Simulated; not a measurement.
# Single-point calculation of Ni

- system: Ni (8 atoms in the cell)
- method: DFT, PBE, plane waves, PAW, spin-polarised

The structure derives from an entry of the Crystallography Open Database. Figures and captions count atoms from 1; the log counts them from 0 in places.

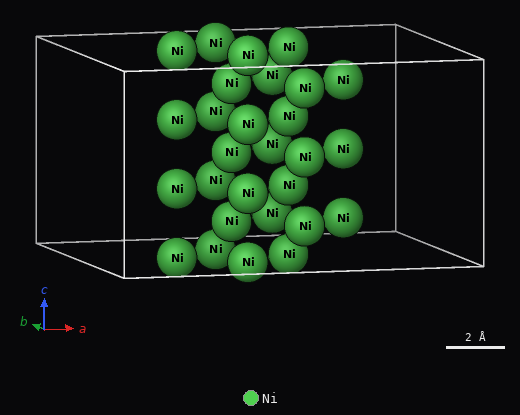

*The input geometry (spheres-only view of the 3 repeat of the cell, with the vacuum cut short, seen slightly off an axis). An atom can appear more than once, as a periodic image.*

## The input
```yaml
crystal:
  lattice:
    - [14.3, 0.0, 0.0]
    - [0.0, 12.8, 0.0]
    - [0.0, 0.0, 2.4227376732]
  atoms:
    - { symbol: Ni, position: [0.2885239568, 0.5, 0.0], spin: 0.75 }
    - { symbol: Ni, position: [0.5724300153, 0.5, 0.0], spin: 0.75 }
    - { symbol: Ni, position: [0.572084728, 0.3413974149, 0.5], spin: 0.75 }
    - { symbol: Ni, position: [0.572084728, 0.6586025851, 0.5], spin: 0.75 }
    - { symbol: Ni, position: [0.4275699847, 0.5, 0.5], spin: 0.75 }
    - { symbol: Ni, position: [0.7114760432, 0.5, 0.5], spin: 0.75 }
    - { symbol: Ni, position: [0.427915272, 0.3413974149, 0.0], spin: 0.75 }
    - { symbol: Ni, position: [0.427915272, 0.6586025851, 0.0], spin: 0.75 }
basis:
  ecutwfc: 420
kpoints:
  mp_grid: { grid: [1, 1, 15] }
hamiltonian:
  xc: pbe
scf:
  occupations: { method: gaussian, width: 0.05 }
  initial_density: { chi_scale: 0.1 }
output:
  forces: true
  eigenvalues: true
  stress: true
magnetization:
  spin_polarized: true
```

Hardware: 4 threads of Arm Neoverse V2, 24 GiB of memory available, shared host.

Launch command:
```bash
dft run input.yaml --threads 4 --pin off --max-ram 11264MiB --backend cpu --events-out ev --progress --plain --runs-dir out
```

## Log
```
Engine: dft, aarch64-unknown-linux-gnu
Pseudopotentials: kind: paw
Pseudopotential: Ni, paw, valence charge 18, recommended cutoff 420 eV (normal), Ni.paw
Functional definition: PBE
  parameter kappa = 0.804
  parameter beta = 0.06672455060314922
  exchange = pbe_x(kappa = kappa, mu = beta*pi^2/3)
  correlation = pbe_c(beta = beta)
Crystal: 8 atoms, lattice volume = 443.458 Å³
Basis set: ecut = 420 eV, 8581 PW (Γ), exchange–correlation on 192×180×36 points (8 copies of the dense FFT grid, shifted against one another)
Bands: 90, of which v1, the nominal top of the filled ones, is band 72 counted from 1 (71 counted from 0)
Symmetry: 8 space group operations
Space group: Pmma (ITA 51), of the structure as read, at distance tolerance 7.6e-5 Å
Magnetic group: BNS 51.289 (UNI 387), of the structure as read, at distance tolerance 7.6e-5 Å
k-points: 8 of 15
Non-local potential: Ni, projectors of the file, l = 0: 3, l = 1: 2, l = 2: 3, l = 3: 1
PAW form: soft (Blöchl's): semilocal exchange-correlation on the pseudo side does not see the compensation charge
PAW one-centre angular grid: Ni, 590 points (default); XC on 64 Gauss nodes
Initial density: superposition of atomic densities (chi_scale 0.1, normalization cell)
Starting moments: Σ|m| = 6 μB on 8 of 8 sites
Initial wavefunctions: pseudopotential atomic-orbital guess
Functional: x = pbe(κ = 0.804, μ = 0.2195149727645171), c = pbe(β = 0.06672455060314922)
SCF iter   1: F=—  HF=-46700.332706 eV  |F-HF|=—  |Δ(HF+E_count)|=         —  Δρ=2.77e-2 (↑2.77e-2 ↓2.10e-2)  dr2=1.44e1  dr2_m=1.43e0  M=7.197 μB ∫|m|=7.420 μB  β_m=0.30  ethr=3.10e-3  ⟨swp⟩=9.1  Hψ=7301  notcnv=0  defer=22
Mixer restart at iter 1: flushing history
preconditioner: auto → LDOS  [metal: Δε(μ)=0.012 eV  Ē_g=6.153 eV  σ=0.050 eV  W_gap=0.14  n_scr=74 (ndim 8)  ℏωp=15.8 eV  f_vac=0.687  D(μ)=14.57/eV (n_scr^D=86)]
spin=Collinear: LDOS preconditioning applied to the charge; magnetization (m = ρ↑ − ρ↓) channel mixes plain (no charge-response kernel on spin).
SCF iter   2: F=—  HF=-46701.962303 eV  |F-HF|=—  |Δ(HF+E_count)|=    1.63e0  Δρ=2.32e-2 (↑2.32e-2 ↓1.16e-2)  dr2=3.11e0  dr2_m=7.44e-1  M=7.195 μB ∫|m|=7.486 μB  β_m=0.39  ethr=3.10e-3  ⟨swp⟩=2.9  Hψ=2478  notcnv=0  defer=148
SCF iter   3: F=—  HF=-46706.729419 eV  |F-HF|=—  |Δ(HF+E_count)|=    4.77e0  Δρ=9.46e-3 (↑4.73e-3 ↓9.46e-3)  dr2=2.70e-1  dr2_m=1.40e-1  M=6.935 μB ∫|m|=7.400 μB  β_m=0.41  ethr=2.16e-3  ⟨swp⟩=3.0  Hψ=2514  notcnv=0  defer=137
SCF iter   4: F=—  HF=-46708.149926 eV  |F-HF|=—  |Δ(HF+E_count)|=    1.42e0  Δρ=4.63e-3 (↑4.25e-3 ↓4.63e-3)  dr2=2.18e-1  dr2_m=1.36e-2  M=6.626 μB ∫|m|=7.180 μB  β_m=0.62  ethr=1.88e-4  ⟨swp⟩=2.9  Hψ=2322  notcnv=0  defer=141
SCF iter   5: F=—  HF=-46709.112092 eV  |F-HF|=—  |Δ(HF+E_count)|=   9.62e-1  Δρ=3.35e-3 (↑1.64e-3 ↓3.35e-3)  dr2=5.50e-2  dr2_m=1.19e-2  M=6.424 μB ∫|m|=7.053 μB  β_m=0.70  ethr=1.51e-4  ⟨swp⟩=3.1  Hψ=2532  notcnv=0  defer=141
SCF iter   6: F=—  HF=-46709.202191 eV  |F-HF|=—  |Δ(HF+E_count)|=   9.01e-2  Δρ=3.73e-3 (↑1.51e-3 ↓3.73e-3)  dr2=7.25e-2  dr2_m=6.84e-3  M=6.367 μB ∫|m|=6.984 μB  β_m=0.85  ethr=3.82e-5  ⟨swp⟩=2.2  Hψ=2451  notcnv=0  defer=140
SCF iter   7: F=—  HF=-46709.224716 eV  |F-HF|=—  |Δ(HF+E_count)|=   2.25e-2  Δρ=8.91e-4 (↑4.93e-4 ↓8.91e-4)  dr2=4.22e-3  dr2_m=1.18e-3  M=6.358 μB ∫|m|=6.975 μB  β_m=0.77  ethr=3.82e-5  ⟨swp⟩=2.0  Hψ=2213  notcnv=0  defer=140
SCF iter   8: F=—  HF=-46709.224236 eV  |F-HF|=—  |Δ(HF+E_count)|=   4.81e-4  Δρ=3.38e-4 (↑2.64e-4 ↓3.38e-4)  dr2=2.88e-4  dr2_m=2.95e-4  M=6.359 μB ∫|m|=6.974 μB  β_m=0.88  ethr=2.93e-6  ⟨swp⟩=2.0  Hψ=2141  notcnv=0  defer=140
SCF iter   9: F=—  HF=-46709.224371 eV  |F-HF|=—  |Δ(HF+E_count)|=   1.36e-4  Δρ=3.17e-4 (↑1.68e-4 ↓3.17e-4)  dr2=5.52e-4  dr2_m=7.64e-5  M=6.361 μB ∫|m|=6.972 μB  β_m=0.81  ethr=2.00e-7  ⟨swp⟩=2.6  Hψ=2876  notcnv=0  defer=140
SCF iter  10: F=—  HF=-46709.224316 eV  |F-HF|=—  |Δ(HF+E_count)|=   5.57e-5  Δρ=1.56e-4 (↑9.65e-5 ↓1.56e-4)  dr2=1.45e-4  dr2_m=1.44e-5  M=6.358 μB ∫|m|=6.970 μB  β_m=0.77  ethr=2.00e-7  ⟨swp⟩=2.0  Hψ=2371  notcnv=0  defer=140
SCF iter  11: F=—  HF=-46709.224292 eV  |F-HF|=—  |Δ(HF+E_count)|=   2.38e-5  Δρ=8.75e-5 (↑3.97e-5 ↓8.75e-5)  dr2=4.28e-5  dr2_m=5.51e-6  M=6.358 μB ∫|m|=6.968 μB  β_m=0.67  ethr=1.01e-7  ⟨swp⟩=2.0  Hψ=2072  notcnv=0  defer=140
SCF iter  12: F=—  HF=-46709.224285 eV  |F-HF|=—  |Δ(HF+E_count)|=   7.05e-6  Δρ=1.89e-5 (↑8.38e-6 ↓1.89e-5)  dr2=1.38e-6  dr2_m=3.21e-7  M=6.359 μB ∫|m|=6.969 μB  β_m=0.70  ethr=2.97e-8  ⟨swp⟩=2.2  Hψ=2014  notcnv=0  defer=140
SCF iter  13: F=—  HF=-46709.224285 eV  |F-HF|=—  |Δ(HF+E_count)|=   1.07e-7  Δρ=6.89e-6 (↑6.38e-6 ↓6.89e-6)  dr2=4.59e-7  dr2_m=3.74e-8  M=6.359 μB ∫|m|=6.969 μB  β_m=0.60  ethr=9.57e-10  ⟨swp⟩=2.9  Hψ=2884  notcnv=0  defer=140
SCF iter  14: F=—  HF=-46709.224285 eV  |F-HF|=—  |Δ(HF+E_count)|=   5.09e-8  Δρ=2.24e-6 (↑1.10e-6 ↓2.24e-6)  dr2=2.07e-8  dr2_m=6.26e-9  M=6.359 μB ∫|m|=6.969 μB  β_m=0.61  ethr=3.19e-10  ⟨swp⟩=2.1  Hψ=2079  notcnv=0  defer=140
SCF iter  15: F=-46709.224285 eV  HF=-46709.224285 eV  |F-HF|=5.71e-8  |Δ(HF+E_count)|=   7.48e-9  Δρ=3.08e-6 (↑8.89e-7 ↓3.08e-6)  dr2=6.19e-8  dr2_m=6.12e-9  M=6.359 μB ∫|m|=6.969 μB  ethr=1.44e-11  ⟨swp⟩=14.8  Hψ=7586  notcnv=0
SCF 1 converged in 15 iterations: F = -46709.224285 eV  dr2 = 6.19e-8
  greatest PAW one-centre occupation: 1.002 electrons in one spin orbital (limit 2), on the Ni atom at site 5 (counted from 0), in its partial waves of l = 1
```

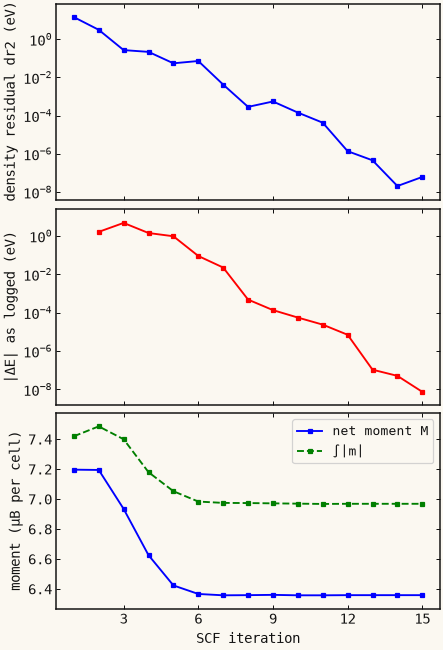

*Convergence of the self-consistent field: density residual dr2, size of the energy change and magnetic moment against the SCF iteration.*

The residual comes down, with one marked jump up, by a factor of about 3, at step 15. The net moment goes from 7.2 to 6.4 μB per cell.

```
SCF converged after 15 iterations
Magnetization: 6.3587 μB (75.1793 up, 68.8207 down)
Absolute magnetization: 6.9735 μB (∫|ρ↑−ρ↓|, with the PAW one-centre terms)
Spin contamination: 0.0904 ħ² per cell (⟨S²⟩ above its minimum at these occupations)
Per-site moments (μB) at R_I (Å): [(0.8478842291169345, 0.9604239179282927), (0.746494138880737, 0.9604239179282922), (0.8214001597372789, 0.9751763474296786), (0.8214001597372793, 0.9751763474296786), (0.7464941388807375, 0.9604239179282927), (0.8478842291169338, 0.9604239179282922), (0.8214001597372804, 0.9751763474296786), (0.8214001597372789, 0.9751763474296786)]
Free energy (F): -46709.224285 eV
Harris-Foulkes:  -46709.224285 eV  (|F-HF|=5.71e-8)
Internal energy: -46709.214076 eV  (E = F + TS)
E sigma→0 (E₀):  -46709.219181 eV
Entropy (-TS):   -0.010209 eV (-1.276 meV/atom)
Fermi energy:    -0.019240 eV
--- Per-component energies (eV) ---
  E_band       = -4849.384445
  E_kinetic    = 2254.598667
  E_local      = -142691.942920  (includes V_loc(G=0)·N_el)
  E_nonlocal   = 5117.655211
  E_hartree    = 67788.361856
  E_xc         = -665.521216
  E_vxc        = -856.864508  (∫ρ·V_xc dr)
  E_paw        = -13064.137122  (= ΣΔE_a)
  E_vpaw       = -4249.588763  (= ΣTr[D̂ρ^β])
  E_aug_tail   = 0.004080  (compensation charges beyond the density's cutoff)
  E_ewald      = 34551.767368
  E_smearing   = -0.010209  (= −TS)
  E_closure    = -0.000000  (closes the sum)
  Σ components = -46709.224285   (vs F -46709.224285, Δ=0.00e0)
--- Forces (eV/Å), atoms counted from 1 ---
  atom   1  Ni    -0.00353217     0.00000000    -0.00000000
  atom   2  Ni    -0.00580797     0.00000000    -0.00000000
  atom   3  Ni     0.00167749    -0.00470568    -0.00000000
  atom   4  Ni     0.00167749     0.00470568    -0.00000000
  atom   5  Ni     0.00580797     0.00000000     0.00000000
  atom   6  Ni     0.00353217     0.00000000     0.00000000
  atom   7  Ni    -0.00167749    -0.00470568     0.00000000
  atom   8  Ni    -0.00167749     0.00470568     0.00000000
  max |Σ_I F_I| component: 0.00e0 eV/Å
--- Stress (GPa, compression-positive) ---
        0.003869       0.000000       0.000000
        0.000000       0.009975       0.000000
        0.000000       0.000000       0.008223
  P = ⅓ Tr σ = 0.0074 GPa (0.074 kbar)
--- Band table (eV; the first three rows and the last of 16) ---
  k-point 0 ↑: bands = ["-103.8929", "-103.8750", "-103.4303", "-103.4297", "-103.4116", "-103.4111", "-103.1800", "-103.1800", "-64.3466", "-64.3162", "-64.2707", "-64.2526", "-64.2233", "-64.1043", "-63.8963", "-63.8947", "-63.8756", "-63.8698", "-63.8645", "-63.8630", "-63.7971", "-63.7852", "-63.7333", "-63.7333", "-63.6834", "-63.6694", "-63.6201", "-63.6139", "-63.5671", "-63.5647", "-63.3594", "-63.3594", "-7.7993", "-5.8288", "-5.5498", "-4.7127", "-4.3896", "-4.1386", "-4.1086", "-4.0114", "-3.9188", "-3.0972", "-3.0785", "-2.7827", "-2.6061", "-2.4858", "-2.4341", "-2.3826", "-2.3535", "-2.2623", "-2.2613", "-2.1404", "-2.1068", "-1.8534", "-1.7921", "-1.7335", "-1.7008", "-1.6561", "-1.6534", "-1.4801", "-1.4643", "-1.2271", "-1.1235", "-1.0464", "-1.0432", "-1.0146", "-0.9657", "-0.9119", "-0.9044", "-0.8987", "-0.7370", "-0.6779", "-0.6777", "-0.6219", "-0.5018", "-0.4430", "-0.3278", "-0.3027", "0.6014", "1.0504", "1.7574", "1.9403", "2.0175", "3.9126", "3.9309", "4.5487", "4.5710", "4.9203", "5.0924", "5.2697"]
  k-point 1 ↑: bands = ["-103.8920", "-103.8744", "-103.4294", "-103.4288", "-103.4111", "-103.4106", "-103.1793", "-103.1793", "-64.3536", "-64.3241", "-64.2696", "-64.2519", "-64.2206", "-64.1044", "-63.9023", "-63.9015", "-63.8791", "-63.8790", "-63.8649", "-63.8604", "-63.7966", "-63.7857", "-63.7397", "-63.7396", "-63.6818", "-63.6688", "-63.6201", "-63.6142", "-63.5666", "-63.5645", "-63.3588", "-63.3587", "-7.6805", "-5.7166", "-5.4467", "-4.6162", "-4.3109", "-4.0334", "-4.0256", "-3.9111", "-3.8768", "-3.1316", "-3.1212", "-2.7744", "-2.7158", "-2.6256", "-2.4581", "-2.4217", "-2.2676", "-2.2567", "-2.2242", "-2.0941", "-2.0575", "-1.8612", "-1.8485", "-1.8371", "-1.6597", "-1.6573", "-1.6509", "-1.5450", "-1.4125", "-1.3437", "-1.1172", "-1.0698", "-1.0472", "-1.0273", "-1.0190", "-0.9725", "-0.9091", "-0.8601", "-0.7376", "-0.7241", "-0.6939", "-0.6875", "-0.6443", "-0.5472", "-0.1959", "-0.1117", "0.7807", "1.3374", "2.0099", "2.1236", "2.1414", "4.0483", "4.0645", "4.6682", "4.6802", "5.0414", "5.2065", "5.4108"]
  k-point 2 ↑: bands = ["-103.8894", "-103.8730", "-103.4268", "-103.4263", "-103.4097", "-103.4093", "-103.1774", "-103.1774", "-64.3732", "-64.3461", "-64.2663", "-64.2502", "-64.2134", "-64.1051", "-63.9205", "-63.9190", "-63.8985", "-63.8969", "-63.8624", "-63.8551", "-63.7955", "-63.7872", "-63.7577", "-63.7572", "-63.6775", "-63.6671", "-63.6202", "-63.6152", "-63.5655", "-63.5639", "-63.3570", "-63.3570", "-7.3327", "-5.3966", "-5.1631", "-4.3477", "-4.0974", "-3.8114", "-3.7486", "-3.7404", "-3.6461", "-3.2473", "-3.2230", "-2.9247", "-2.8077", "-2.7665", "-2.6151", "-2.4256", "-2.2302", "-2.2057", "-2.1293", "-2.0688", "-2.0177", "-1.9780", "-1.9451", "-1.9154", "-1.6526", "-1.6345", "-1.5998", "-1.5666", "-1.4746", "-1.4336", "-1.2822", "-1.2580", "-1.1136", "-1.0230", "-1.0187", "-0.9699", "-0.9124", "-0.9006", "-0.8713", "-0.8429", "-0.8294", "-0.7595", "-0.6610", "-0.4408", "0.0905", "0.3388", "1.2085", "1.9975", "2.4974", "2.6189", "2.6389", "4.3941", "4.4903", "5.0072", "5.0223", "5.4013", "5.5463", "5.8161"]
  k-point 7 ↓: bands = ["-102.9264", "-102.9244", "-102.4026", "-102.4026", "-102.4006", "-102.4006", "-102.1450", "-102.1450", "-63.5107", "-63.5078", "-63.3331", "-63.3314", "-63.2985", "-63.2857", "-63.0211", "-63.0183", "-63.0057", "-63.0036", "-62.8217", "-62.8188", "-62.8153", "-62.8113", "-62.8006", "-62.8003", "-62.7249", "-62.7216", "-62.7170", "-62.7143", "-62.5969", "-62.5968", "-62.4048", "-62.4048", "-4.1655", "-3.9452", "-3.7493", "-3.6443", "-3.2354", "-3.1319", "-2.7531", "-2.7203", "-2.6891", "-2.6710", "-2.6619", "-2.6592", "-2.2819", "-2.2549", "-1.7737", "-1.7285", "-1.7226", "-1.6256", "-1.0534", "-0.9207", "-0.8912", "-0.8189", "-0.6277", "-0.5404", "-0.5145", "-0.4974", "-0.4180", "-0.3642", "-0.3581", "-0.2911", "-0.2627", "-0.2153", "-0.1776", "-0.1027", "0.1764", "0.2061", "0.3084", "0.3275", "0.3396", "0.3447", "1.4539", "1.8714", "1.9861", "2.7066", "2.8645", "2.9310", "4.1591", "5.0059", "6.0540", "6.0720", "6.4293", "6.4454", "7.5098", "7.8825", "8.0821", "9.0883", "9.1104", "9.1253"]
```

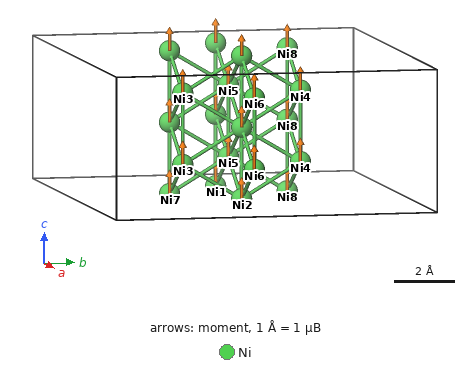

*Magnetic moments of the sites as orange arrows (ball-and-stick view of the 2 repeat of the cell, with the vacuum cut short, seen slightly off an axis; atoms are numbered from 1 in the order of the input); small moments hardly show. The run is collinear, so the axis drawn is arbitrary.*

Site moments: Ni1, Ni6 (0.85 μB); Ni3, Ni4, Ni7, Ni8 (0.82 μB); Ni2, Ni5 (0.75 μB). They are counted near the atoms and needn't add up to the moment of the cell.

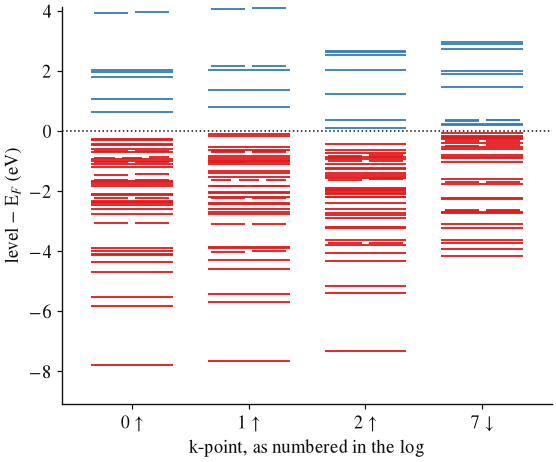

*Kohn–Sham levels near the Fermi level (dotted) at the few k-points that the log prints; levels within 0.02 eV of each other stand side by side.*

The system is metallic on the full mesh.

## Summary

| quantity | value |
| --- | --- |
| outcome | converged |
| electrons treated | 144 |
| free energy | −46709.2243 eV |
| Fermi energy | −0.019 eV |
| gap on the k-point mesh | none (metallic) |
| net moment of the cell | 6.36 μB |
| integrated absolute moment | 6.97 μB |
| largest force (length of the vector) | 0.006 eV/Å |
| wall time | 22 s (CPU time 81 s) |
| peak memory | 1.4 GiB |

## Notes

Settings chosen away from the usual ones: scf.initial_density.chi_scale set to 0.1.
